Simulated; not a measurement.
# The band structure of TiO₂

Anatase (TiO₂) (space group I4₁/amd, No. 141), a = 3.784 Å and c = 9.515 Å. These bands were taken from a PBEsol calculation by the program (a plane-wave cutoff of 420 eV and 10 × 10 × 10 k-points). Dots are the computed points. Zero is the top of the valence band.

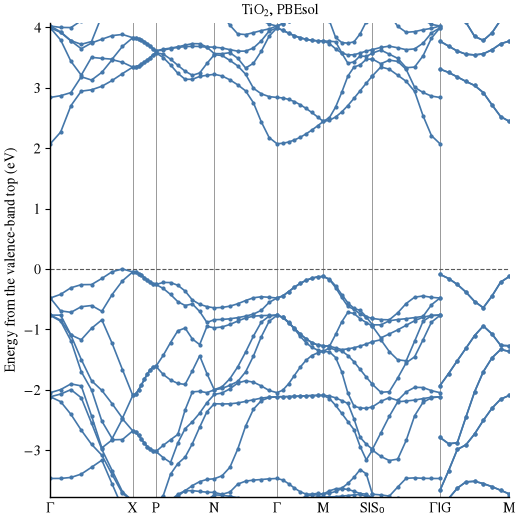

On the lines shown, the highest filled state is between X and Γ (about 13 % of the way from X), the lowest empty one at Γ. The gap between them is 2.07 eV and indirect; the smallest vertical gap is 2.42 eV, between M and Γ (about 50 % of the way from M). PBEsol as a rule gives too small a gap, so the measured one is probably larger.

| point | highest filled (eV) | lowest empty (eV) | difference (eV) |
| --- | --- | --- | --- |
| Γ | −0.48 | 2.07 | 2.55 |
| X | −0.05 | 3.34 | 3.39 |
| P | −0.26 | 3.58 | 3.83 |
| N | −0.64 | 3.22 | 3.87 |
| M | −0.12 | 2.44 | 2.57 |
| S | −0.82 | 3.20 | 4.02 |
| S₀ | −0.82 | 3.20 | 4.02 |
| G | −0.09 | 3.31 | 3.40 |

Measured cost of the runs behind these results (PBEsol, TiO2, 6 atoms, k-mesh 10×10×10, cutoff 420 eV), all on 4 threads of Arm Neoverse V2, shared host:

| run | dense mesh | wall time |
| --- | --- | --- |
| relaxation of atoms | – | 8.1 s |
| SCF, dense-mesh levels and bands, from a saved state | 16×16×16 | 10 s |
